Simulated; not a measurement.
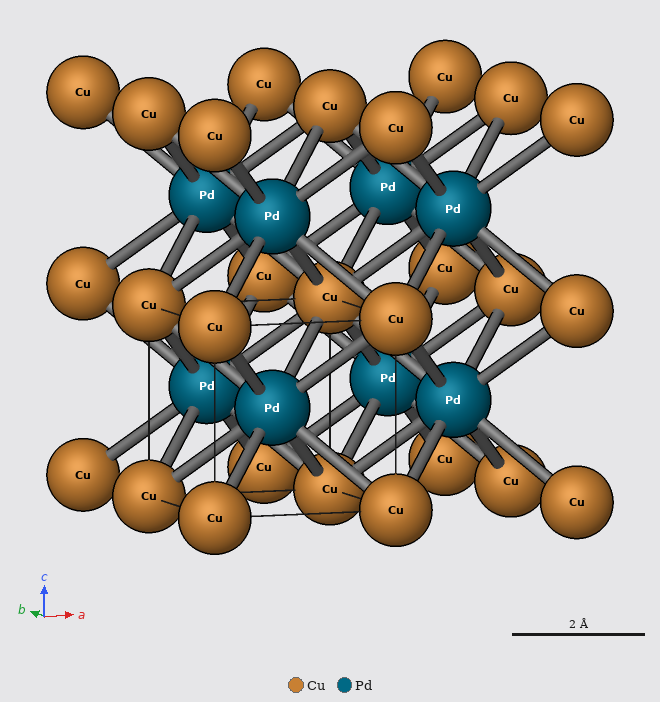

Fig. 1: The input geometry (ball-and-stick view of the cell of the calculation, repeated 2 × 2 × 2, seen slightly off an axis). An atom can appear more than once, as a periodic image. Near neighbours in the periodic cell (some may lie outside the picture): Cu has 8 Pd at 2.54 Å; Pd has 8 Cu at 2.54 Å.

Run report: CuPd, geometry relaxation

CuPd (Pm-3m, 2 atoms in the cell), computed with DFT LDA, scalar-relativistic, plane waves, PAW, no spin polarisation.

The structure derives from an entry of the Crystallography Open Database.

## Input
```yaml
crystal:
  lattice:
    - [2.9329858555, 0.0, 0.0]
    - [0.0, 2.9329858555, 0.0]
    - [0.0, 0.0, 2.9329858555]
  atoms:
    - { symbol: Cu, position: [0.0, 0.0, 0.0] }
    - { symbol: Pd, position: [0.5, 0.5, 0.5] }
basis:
  ecutwfc: 420
kpoints:
  mp_grid: { grid: [14, 14, 14] }
hamiltonian:
  xc: lda
scf:
  occupations: { method: gaussian, width: 0.1 }
output:
  forces: true
  stress: true
  eigenvalues: true
  write_density: true
  write_potential: true
  elf: true
  volumetric_format: npy
relax:
  adjacent_minimum: "off"
  f_tol: 0.005
  max_steps: 80
  cell: { stress_tol: 0.05 }
```

Run on 1 thread of Arm Neoverse V1, 24 GiB of memory available, shared host.

Command:
```bash
dft run input.yaml --threads 1 --pin off --max-ram 3072MiB --backend cpu --events-out ev --progress --plain --runs-dir out
```

## What the program printed
```
Engine: dft, aarch64-unknown-linux-gnu
Pseudopotentials: kind: paw
Pseudopotential: Cu, paw, valence charge 19, recommended cutoff 420 eV (normal), Cu.paw
Pseudopotential: Pd, paw, valence charge 18, recommended cutoff 420 eV (normal), Pd.paw
Functional definition: SPW92
  exchange = slater_x
  correlation = pw_c
Crystal: 2 atoms, lattice volume = 25.231 Å³
Basis set: ecut = 420 eV, 485 PW (Γ)
Bands: 23, of which v1, the nominal top of the filled ones, is band 19 counted from 1 (18 counted from 0)
Symmetry: 48 space group operations
Space group: Pm-3m (ITA 221), of the structure as read, at distance tolerance 2.9e-5 Å
k-points: 120 of 2744
Non-local potential: Cu, projectors of the file, l = 0: 3, l = 1: 2, l = 2: 3, l = 3: 1
Non-local potential: Pd, projectors of the file, l = 0: 2, l = 1: 2, l = 2: 2, l = 3: 1
PAW form: soft (Blöchl's): semilocal exchange-correlation on the pseudo side does not see the compensation charge
PAW frozen core: Cu, regenerated for the run's functional, and the local potential with it (the file was generated under x = pbe(κ = 0.804, μ = 0.2195149727645171), c = pbe(β = 0.06672455060314922))
PAW frozen core: Pd, regenerated for the run's functional, and the local potential with it (the file was generated under x = pbe(κ = 0.804, μ = 0.2195149727645171), c = pbe(β = 0.06672455060314922))
PAW one-centre angular grid: Cu, 590 points (default); XC on 64 Gauss nodes
PAW one-centre angular grid: Pd, 590 points (default); XC on 64 Gauss nodes
Initial density: superposition of atomic densities (neutral atoms: chi_scale 0, normalization atom), corrected by the library's trained network
Initial wavefunctions: pseudopotential atomic-orbital guess
Functional: x = slater, c = lda
SCF iter   1: F=—  HF=-13400.530704 eV  |F-HF|=—  |Δ(HF+E_count)|=         —  Δρ=1.64e-2  dr2=3.56e-2  ethr=1.77e-3  ⟨swp⟩=5.4  Hψ=11502  notcnv=0
preconditioner: auto → none  [metal: Δε(μ)=0.019 eV  Ē_g=11.003 eV  σ=0.100 eV  W_gap=0.11  n_scr=6 (ndim 8)  ℏωp=33.9 eV  f_vac=0.000  D(μ)=1.60/eV (n_scr^D=18)  sad-step TF]
SCF iter   2: F=—  HF=-13400.522842 eV  |F-HF|=—  |Δ(HF+E_count)|=   7.86e-3  Δρ=5.50e-3  dr2=7.88e-3  ethr=9.62e-5  ⟨swp⟩=2.1  Hψ=5190  notcnv=0  defer=10
SCF iter   3: F=—  HF=-13400.521274 eV  |F-HF|=—  |Δ(HF+E_count)|=   1.57e-3  Δρ=1.39e-3  dr2=2.49e-4  ethr=2.13e-5  ⟨swp⟩=2.4  Hψ=4067  notcnv=0  defer=10
SCF iter   4: F=—  HF=-13400.521221 eV  |F-HF|=—  |Δ(HF+E_count)|=   5.30e-5  Δρ=6.33e-4  dr2=9.16e-5  ethr=6.72e-7  ⟨swp⟩=2.1  Hψ=4288  notcnv=0  defer=10
SCF iter   5: F=—  HF=-13400.521199 eV  |F-HF|=—  |Δ(HF+E_count)|=   2.18e-5  Δρ=1.17e-4  dr2=2.42e-6  ethr=2.48e-7  ⟨swp⟩=1.2  Hψ=2809  notcnv=0  defer=10
SCF iter   6: F=-13400.521199 eV  HF=-13400.521199 eV  |F-HF|=1.20e-8  |Δ(HF+E_count)|=   3.60e-7  Δρ=1.06e-5  dr2=1.75e-8  ethr=2.70e-10  ⟨swp⟩=7.3  Hψ=17447  notcnv=0
SCF 1 converged in 6 iterations: F = -13400.521199 eV  dr2 = 1.75e-8
  greatest PAW one-centre occupation: 1.000 electrons in one spin orbital (limit 2), on the Cu atom at site 0 (counted from 0), in its partial waves of l = 0
relax step   1: F+E_penalty+E_count = -13400.52119871 eV  Δ(F+E_penalty+E_count) = +0.000e0 eV  max|allowed force component| = 1.033e-28 eV/Å  Δτ_max = 0.0000 Å  P = -0.701 GPa  Ω = 25.231 Å³  (6 SCF iters, dr2 threshold 1.00e-7 eV, accepted)
Crystal: 2 atoms, lattice volume = 25.150 Å³
Basis set: ecut = 420 eV, 461 PW (Γ)
Initial density: handed on by an earlier stage of this run
Initial wavefunctions: those handed on with the density
iter 1 solved again at ethr=2.11e-7 eV; its pass at ethr=3.10e-3 eV (dr2=7.79e-5 eV) is discarded
SCF iter   1: F=—  HF=-13400.521449 eV  |F-HF|=—  |Δ(HF+E_count)|=         —  Δρ=6.39e-4  dr2=8.91e-5  ethr=2.11e-7  ⟨swp⟩=2.1  Hψ=12613  notcnv=0
preconditioner: auto → none  [metal: Δε(μ)=0.014 eV  Ē_g=11.091 eV  σ=0.100 eV  W_gap=0.08  n_scr=6 (ndim 8)  ℏωp=33.9 eV  f_vac=0.000  D(μ)=1.50/eV (n_scr^D=18)]
SCF iter   2: F=—  HF=-13400.521427 eV  |F-HF|=—  |Δ(HF+E_count)|=   2.19e-5  Δρ=1.51e-4  dr2=4.99e-6  ethr=2.11e-7  ⟨swp⟩=2.3  Hψ=3637  notcnv=0
SCF iter   3: F=—  HF=-13400.521426 eV  |F-HF|=—  |Δ(HF+E_count)|=   1.70e-6  Δρ=5.61e-5  dr2=5.78e-7  ethr=1.35e-8  ⟨swp⟩=2.4  Hψ=3991  notcnv=0
iter 4 did not close the SCF: its close was put off for the readings that it lacked (scf_convergence_deferred on its scf_iter line)
SCF iter   4: F=-13400.521426 eV  HF=-13400.521426 eV  |F-HF|=1.65e-8  |Δ(HF+E_count)|=   1.71e-7  Δρ=1.16e-5  dr2=2.61e-8  ethr=1.56e-9  ⟨swp⟩=2.7  Hψ=4673  notcnv=0
iter 5 did not close the SCF: its close was put off for the readings that it lacked (scf_convergence_deferred on its scf_iter line)
SCF iter   5: F=-13400.521426 eV  HF=-13400.521426 eV  |F-HF|=2.71e-10  |Δ(HF+E_count)|=   1.37e-9  Δρ=1.95e-6  dr2=4.60e-10  ethr=7.06e-11  ⟨swp⟩=1.8  Hψ=3377  notcnv=0
SCF iter   6: F=-13400.521426 eV  HF=-13400.521426 eV  |F-HF|=3.64e-12  |Δ(HF+E_count)|=  4.00e-11  Δρ=1.29e-7  dr2=2.43e-12  ethr=1.24e-12  ⟨swp⟩=4.1  Hψ=13247  notcnv=0
SCF 2 converged in 6 iterations: F = -13400.521426 eV  dr2 = 2.43e-12
relax step   2: F+E_penalty+E_count = -13400.52142557 eV  Δ(F+E_penalty+E_count) = -2.269e-4 eV  max|allowed force component| = 3.780e-30 eV/Å  Δτ_max = 0.0000 Å  P = -0.044 GPa  Ω = 25.150 Å³  energy of the carried Pulay correction = +3.776e-5 eV  (6 SCF iters, dr2 threshold 2.00e-7 eV, accepted)
Initial wavefunctions: pseudopotential atomic-orbital guess (no wavefunctions were taken with the density)
iter 1 solved again at ethr=1.60e-8 eV; its pass at ethr=3.10e-3 eV (dr2=5.93e-6 eV) is discarded
SCF iter   1: F=—  HF=-13400.521404 eV  |F-HF|=—  |Δ(HF+E_count)|=         —  Δρ=7.01e-6  dr2=2.61e-9  ethr=1.60e-8  ⟨swp⟩=3.3  Hψ=18715  notcnv=0
preconditioner: auto → none  [metal: Δε(μ)=0.014 eV  Ē_g=11.094 eV  σ=0.100 eV  W_gap=0.08  n_scr=6 (ndim 8)  ℏωp=33.9 eV  f_vac=0.000  D(μ)=1.50/eV (n_scr^D=18)]
SCF iter   2: F=—  HF=-13400.521394 eV  |F-HF|=—  |Δ(HF+E_count)|=   9.61e-6  Δρ=2.49e-6  dr2=5.52e-10  ethr=7.06e-12  ⟨swp⟩=2.3  Hψ=5026  notcnv=0
SCF iter   3: F=—  HF=-13400.521394 eV  |F-HF|=—  |Δ(HF+E_count)|=  1.46e-10  Δρ=1.41e-6  dr2=6.77e-11  ethr=1.49e-12  ⟨swp⟩=2.0  Hψ=3819  notcnv=0
iter 4 did not close the SCF: its close was put off for the readings that it lacked (scf_convergence_deferred on its scf_iter line)
SCF iter   4: F=-13400.521394 eV  HF=-13400.521394 eV  |F-HF|=3.64e-12  |Δ(HF+E_count)|=  1.09e-11  Δρ=4.01e-7  dr2=8.01e-12  ethr=1.00e-12  ⟨swp⟩=1.0  Hψ=2760  notcnv=0
iter 5 did not close the SCF: its close was put off for the readings that it lacked (scf_convergence_deferred on its scf_iter line)
SCF iter   5: F=-13400.521394 eV  HF=-13400.521394 eV  |F-HF|=3.64e-12  |Δ(HF+E_count)|=  1.82e-12  Δρ=1.10e-7  dr2=1.44e-12  ethr=1.00e-12  ⟨swp⟩=1.0  Hψ=2760  notcnv=0
iter 6 did not close the SCF: its close was put off for the readings that it lacked (scf_convergence_deferred on its scf_iter line)
SCF iter   6: F=-13400.521394 eV  HF=-13400.521394 eV  |F-HF|=1.82e-12  |Δ(HF+E_count)|=  1.82e-12  Δρ=4.50e-8  dr2=3.07e-13  ethr=1.00e-12  ⟨swp⟩=1.0  Hψ=2760  notcnv=0
iter 7 did not close the SCF: its close was put off for the readings that it lacked (scf_convergence_deferred on its scf_iter line)
SCF iter   7: F=-13400.521394 eV  HF=-13400.521394 eV  |F-HF|=3.64e-12  |Δ(HF+E_count)|=    0.00e0  Δρ=2.71e-9  dr2=1.13e-15  ethr=1.00e-12  ⟨swp⟩=1.0  Hψ=2760  notcnv=0
SCF iter   8: F=-13400.521394 eV  HF=-13400.521394 eV  |F-HF|=0.00e0  |Δ(HF+E_count)|=    0.00e0  Δρ=8.91e-10  dr2=1.26e-16  ethr=1.00e-12  ⟨swp⟩=2.2  Hψ=7759  notcnv=0
SCF 3 converged in 8 iterations: F = -13400.521394 eV  dr2 = 1.26e-16
relax step   3: F+E_penalty+E_count = -13400.52139448 eV  Δ(F+E_penalty+E_count) = +3.110e-5 eV  max|allowed force component| = 3.747e-30 eV/Å  Δτ_max = 0.0000 Å  P = -0.044 GPa  Ω = 25.150 Å³  stress off target by 4.42e-2 GPa  SCF on the basis re-selected at this cell (its energy is not comparable with the rows above)  (8 SCF iters)
```

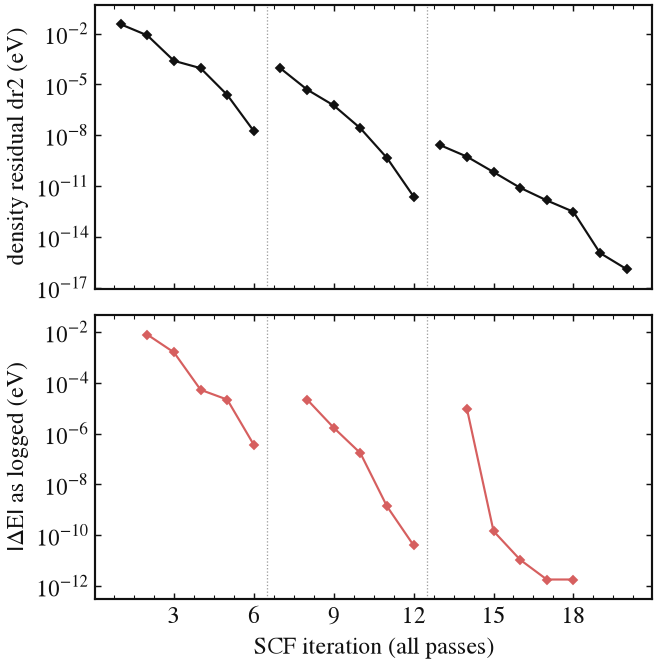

Fig. 2: Convergence of the self-consistent field: density residual dr2 and size of the energy change against the SCF iteration. The dotted lines part the SCF passes of the relaxation: geometry steps, rejected trials and re-solves on a re-selected basis. The passes take 6, 6 and 8 iterations.

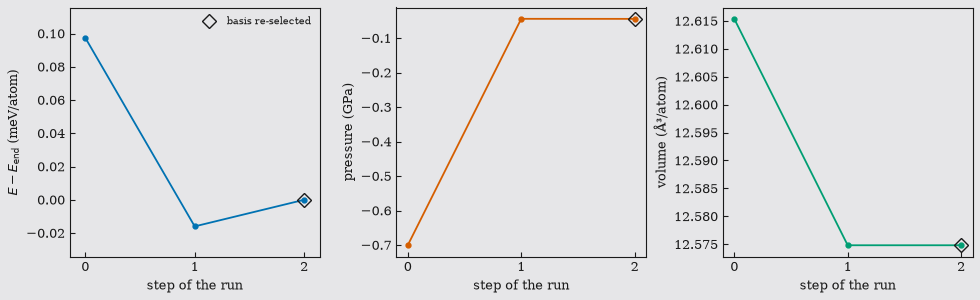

Fig. 3: Progress of the relaxation, step by step (the first geometry is step 0 here and step 1 in the log). No atom moves by more than 0.005 Å relative to the cell. The volume changes by −0.3 %, with a = b = c 2.933 → 2.930 Å (−0.1 %). The space group stays Pm-3m (No. 221). The energy falls by 0.1 meV per atom in 1 geometry step. All forces vanish by symmetry, so only the cell relaxes. Pressure: −0.70 GPa at the start and −0.04 GPa at the end. A last SCF at the same geometry on a re-selected plane-wave basis shifts the energy by +0.0 meV per atom.

```
basis re-selected at this cell: Δ(F+E_penalty+E_count) = +3.110e-5 eV, ΔP = -0.000 GPa vs the last step (what re-selecting the basis moved, of the pressure what is left beyond the Pulay correction that the steps carried, after the strain that the cell walked since its last selection, with what the two solves' SCF thresholds leave and, on support functions, any second-order correction that the steps lacked; it is no measure of the basis error at this ecutwfc). This SCF's stress stands 4.42e-2 GPa from its target on what of the cell is left free (relax.cell.stress_tol is 5.00e-2 GPa) and its largest allowed force component is 3.75e-30 eV/Å (relax.f_tol is 5.00e-3 eV/Å): within both
SCF converged after 8 iterations
Free energy (F): -13400.521394 eV
Harris-Foulkes:  -13400.521394 eV  (|F-HF|=0.00e0)
Internal energy: -13400.513910 eV  (E = F + TS)
E sigma→0 (E₀):  -13400.517652 eV
Entropy (-TS):   -0.007484 eV (-3.742 meV/atom)
Fermi energy:    19.003051 eV
--- Per-component energies (eV) ---
  E_band       = -449.082497
  E_kinetic    = 816.701584
  E_local      = -5705.196824  (includes V_loc(G=0)·N_el)
  E_nonlocal   = 618.323062
  E_hartree    = 2467.441279
  E_xc         = -257.895427
  E_vxc        = -328.356114  (∫ρ·V_xc dr)
  E_paw        = -5216.969716  (= ΣΔE_a)
  E_vpaw       = -785.437187  (= ΣTr[D̂ρ^β])
  E_aug_tail   = 0.000422  (compensation charges beyond the density's cutoff)
  E_ewald      = -6124.048684
  E_core_change = 1.130394  (= ΣΔE_core)
  E_smearing   = -0.007484  (= −TS)
  E_closure    = 0.000000  (closes the sum)
  Σ components = -13400.521394   (vs F -13400.521394, Δ=0.00e0)
--- Forces (eV/Å), atoms counted from 1 ---
  atom   1  Cu     0.00000000    -0.00000000     0.00000000
  atom   2  Pd    -0.00000000    -0.00000000    -0.00000000
  max |Σ_I F_I| component: 7.23e-30 eV/Å
--- Stress (GPa, compression-positive) ---
       -0.044234      -0.000000       0.000000
       -0.000000      -0.044234      -0.000000
        0.000000      -0.000000      -0.044234
  P = ⅓ Tr σ = -0.0442 GPa (-0.442 kbar)
--- Band table (eV; the first three rows and the last of 120) ---
  k-point 0: bands = ["-92.0041", "-64.7409", "-49.8229", "-49.8229", "-49.8229", "-30.4856", "-30.4856", "-30.4856", "10.7459", "14.0799", "14.0799", "16.3580", "16.3580", "16.3580", "17.8298", "17.8298", "18.9071", "18.9071", "18.9071", "28.1189", "28.1189", "28.1189", "35.6790"]
  k-point 1: bands = ["-92.0040", "-64.7405", "-49.8234", "-49.8228", "-49.8228", "-30.4915", "-30.4852", "-30.4852", "10.8495", "14.1223", "14.1350", "16.3569", "16.3569", "16.3860", "17.7847", "17.8479", "18.8032", "18.8032", "18.8757", "27.5052", "28.3372", "28.3372", "35.5839"]
  k-point 2: bands = ["-92.0040", "-64.7394", "-49.8249", "-49.8227", "-49.8227", "-30.5079", "-30.4840", "-30.4840", "11.1546", "14.2474", "14.2896", "16.3568", "16.3568", "16.4685", "17.6515", "17.9000", "18.5252", "18.5252", "18.7838", "26.1100", "28.9571", "28.9571", "35.3219"]
  k-point 119: bands = ["-92.0023", "-64.7171", "-49.8320", "-49.8320", "-49.8320", "-30.5797", "-30.5797", "-30.5797", "14.7899", "14.7899", "14.7899", "16.1354", "16.1354", "16.1354", "17.6875", "17.6875", "18.8477", "18.8477", "25.5548", "27.2211", "27.2211", "27.2211", "28.7525"]
--- Relaxed structure (2 steps of the walk, 2 accepted, 1 SCFs on fresh bases) ---
  F+E_penalty+E_count = -13400.52139448 eV   max|allowed force component| = 3.747e-30 eV/Å   (the final SCF, on the basis selected at the relaxed cell)
  cell:  # Å, volume = 25.1496 Å³
    - [2.9298401452896847, 4.012354050806741e-35, 0.0]
    - [4.012354050806741e-35, 2.9298401452896847, 0.0]
    - [3.209883240645393e-35, 0.0, 2.9298401452896847]
  atoms:
    - { symbol: Cu, position: [-1.0123274178186666e-34, -1.9152140337109912e-35, -2.736020048158559e-36] }
    - { symbol: Pd, position: [0.5, 0.5, 0.5] }
```

## Trajectory as extended XYZ (Å, eV, eV/Å), 3 frames, from step=1 to step=3
```
2
Lattice="2.9330 0.0000 0.0000 0.0000 2.9330 0.0000 0.0000 0.0000 2.9330" Properties=species:S:1:pos:R:3:forces:R:3 step=1 energy=-13400.52120 pressure_GPa=-0.70
Cu    0.0000    0.0000    0.0000    0.0000   0.0000   0.0000
Pd    1.4665    1.4665    1.4665    0.0000   0.0000   0.0000
2
Lattice="2.9298 0.0000 0.0000 0.0000 2.9298 0.0000 0.0000 0.0000 2.9298" Properties=species:S:1:pos:R:3:forces:R:3 step=2 energy=-13400.52143 pressure_GPa=-0.04
Cu    0.0000    0.0000    0.0000    0.0000   0.0000   0.0000
Pd    1.4649    1.4649    1.4649    0.0000   0.0000   0.0000
2
Lattice="2.9298 0.0000 0.0000 0.0000 2.9298 0.0000 0.0000 0.0000 2.9298" Properties=species:S:1:pos:R:3:forces:R:3 step=3 energy=-13400.52139 pressure_GPa=-0.04
Cu    0.0000    0.0000    0.0000    0.0000   0.0000   0.0000
Pd    1.4649    1.4649    1.4649    0.0000   0.0000   0.0000
```

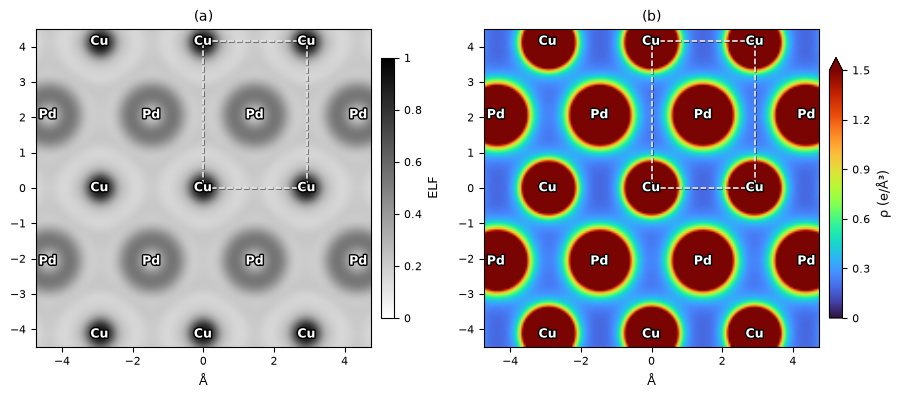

Fig. 4: (a) ELF; (b) valence charge density (pseudo) on the (101) plane of the conventional cell. The section cuts through Cu and Pd sites. Cu–Pd (2.54 Å): ρ at the midpoint is about 0.35 e/Å³; the ELF is about 0.20 at the midpoint (no localised pair between them). Away from the nuclei the density in this plane falls to 0.19 e/Å³ at its lowest. The strong features right at Cu and Pd lie inside the PAW spheres (semicore, d or f shells) and say nothing about bonding. In a PAW calculation such maps are meaningful between the atoms, not at the nuclei.

## Summary

| quantity | value |
| --- | --- |
| outcome | converged |
| space group (tolerance 0.01 Å) | Pm-3m (221) |
| electrons treated | 37 |
| free energy | −13400.5214 eV |
| Fermi energy | 19.003 eV |
| gap on the k-point mesh | none (metallic) |
| pressure | −0.04 GPa |
| final volume | 25.15 Å³ |
| largest force (length of the vector) at the end | under 0.001 eV/Å |
| final cell | a = 2.930 Å, b = 2.930 Å, c = 2.930 Å, α = 90.00°, β = 90.00°, γ = 90.00° |
| wall time | 13 s |
| peak memory | 0.35 GiB |
